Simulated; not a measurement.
# Ti: element swaps in one structure

Aim: put other elements on the sites of Ti (Ti → Ir; Ti → Zr), relax each crystal within the symmetry of the start, and see how size, gap and stability follow.

Method: DFT PBEsol, scalar-relativistic, plane waves, PAW.

1 further run of the same task is left out (set aside as unsound or not needed).

### 1 The structure to begin with

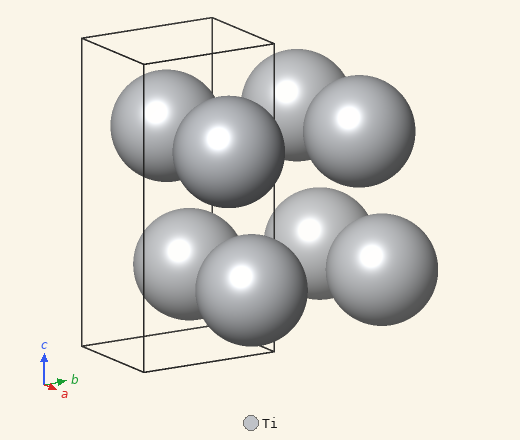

The starting structure, seen slightly off an axis (titanium light grey). 2×2×1 cells are drawn.

Coordinates:

```xyz
2
Lattice="2.9004 0.0000 0.0000 -1.4502 2.5119 0.0000 0.0000 0.0000 4.5910" Properties=species:S:1:pos:R:3 pbc="T T T"
Ti    0.0000    1.6746    1.1477
Ti    1.4502    0.8373    3.4432
```

This cell was relaxed beforehand with the same method: volume 16.72 Å³/atom, gap on the mesh none (metal).

### 2 The substitution Ti → Ir

The start of Ir: fractional positions of relaxed Ti, cell scaled by 0.917, a guess from tabulated radii.

### 3 Probe: one point at the start (Ir)

input.yaml

```yaml
crystal:
  lattice:
    - [2.6595750792, 0.0, 0.0]
    - [-1.3297875396, 2.3032595819, 0.0]
    - [0.0, 0.0, 4.209741966]
  atoms:
    - { symbol: Ir, position: [0.3333333333, 0.6666666667, 0.25] }
    - { symbol: Ir, position: [0.6666666667, 0.3333333333, 0.75] }
basis:
  ecutwfc: 420
kpoints:
  mp_grid: { grid: [6, 6, 4] }
hamiltonian:
  xc: pbesol
scf:
  occupations: { method: gaussian, width: 0.1 }
output:
  forces: true
  stress: true
  eigenvalues: true
```

On the command line:

```console
dft run input.yaml --threads 1 --pin off --max-ram 2560MiB --backend cpu --events-out ev --progress --plain --runs-dir out
```

Output, shortened:

```text
Warning: RAYON_NUM_THREADS=1 ignored (pool sized by the plan → 1); use --threads N
[...]
Pseudopotentials: kind: paw
Pseudopotential: Ir, paw, valence charge 17, recommended cutoff 420 eV (normal), Ir.paw
Functional definition: PBEsol
[...]
Crystal: 2 atoms, lattice volume = 25.788 Å³
Basis set: ecut = 420 eV, 537 PW (Γ), exchange–correlation on 36×36×60 points (8 copies of the dense FFT grid, shifted against one another)
Bands: 21, of which v1, the nominal top of the filled ones, is band 17 counted from 1 (16 counted from 0)
Symmetry: 24 space group operations
Space group: P63/mmc (ITA 194), of the structure as read, at distance tolerance 3.0e-5 Å
k-points: 21 of 144
[...]
SCF iter   6: F=-23597.593983 eV  HF=-23597.593983 eV  |F-HF|=1.31e-10  |Δ(HF+E_count)|=   1.52e-9  Δρ=1.30e-6  dr2=2.39e-10  ethr=8.08e-11  ⟨swp⟩=2.3  Hψ=1442  notcnv=0
[...]
SCF converged after 6 iterations
Free energy (F): -23597.593983 eV
[...]
E sigma→0 (E₀):  -23597.589058 eV
Entropy (-TS):   -0.009850 eV (-4.925 meV/atom)
Fermi energy:    28.776207 eV
[...]
--- Forces (eV/Å), atoms counted from 1 ---
  atom   1  Ir     0.00000000     0.00000000     0.00000000
  atom   2  Ir     0.00000000    -0.00000000     0.00000000
[...]
--- Stress (GPa, compression-positive) ---
       40.550851       0.000000       0.000000
        0.000000      40.550851       0.000000
        0.000000       0.000000      50.079223
  P = ⅓ Tr σ = 43.7270 GPa (437.270 kbar)
--- Band table (eV; the first three rows and the last of 21) ---
[... band rows left out ...]
[...]
```

Wall time 0.86 s (1 thread of Arm Neoverse V1, shared host); peak memory 0.26 GiB.

From the probe: pressure 43.7 GPa, largest force 0.00 eV/Å, gap on this mesh none (metal). With stress or forces this large, a rough relaxation on a coarse mesh goes ahead of the careful one.

[end of part 1 of 3]
